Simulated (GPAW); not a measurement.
# X-ray absorption near the Si K edge of CaSi₂ with and without a core hole

CaSi₂ in the trigonal space group R3̄m, with a = 3.838 Å and c = 15.836 Å. The nearest neighbours of the Si atom in question are three Si at 2.41 Å. GPAW gave the spectrum, with LDA and dipole transitions into the empty bands. Each line is drawn as a Gaussian of 0.9 eV full width that widens to 3.5 eV at 25 eV.

Both curves are for the same site and scaled to the same mean over the first 20 eV, so a change of the whole doesn't show. Each counts energy from its own Fermi level.

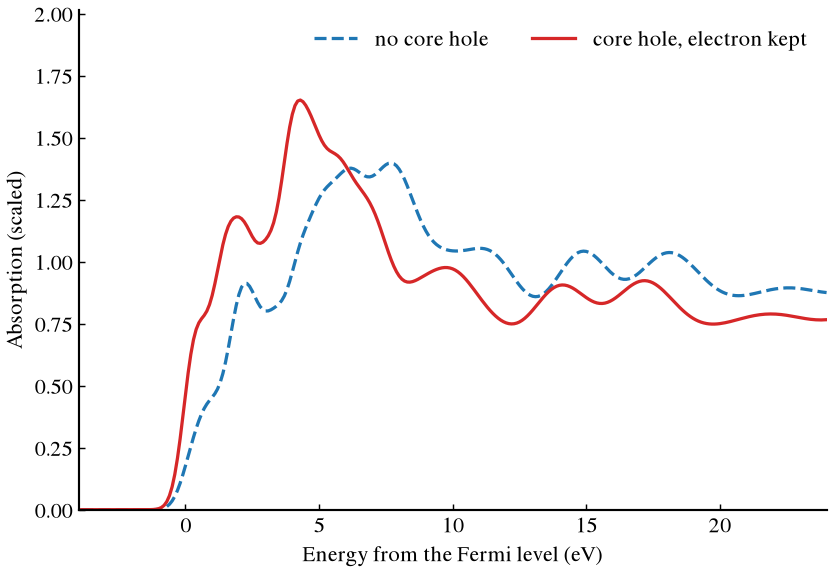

With the hole, the first 6 eV of the scaled curve hold 42 % more weight than without it. Point by point the curves differ by up to 38 % of the greatest height. One expects this: the hole pulls the empty states of its own atom down. The holes repeat every 6.9 Å, close enough that they may still act on each other. The cell comes from a calculation, not from diffraction.

Measured cost of the runs behind these results (GPAW, LDA, CaSi2, cutoff 430 eV), all on 4 MPI ranks of Arm Neoverse V2, shared host:

| run | atoms | k-mesh | spectrum's k-mesh | empty bands | core hole | wall time |
| --- | --- | --- | --- | --- | --- | --- |
| SCF | 3 | 8×8×8 | – | – | – | 20 s |
| core-level spectrum | 3 | 10×10×10 | 8×8×8 | 43 | – | 88 s |
| core-level spectrum | 12 | 3×3×3 | 4×4×4 | 163 | XCH | 3.3 min |
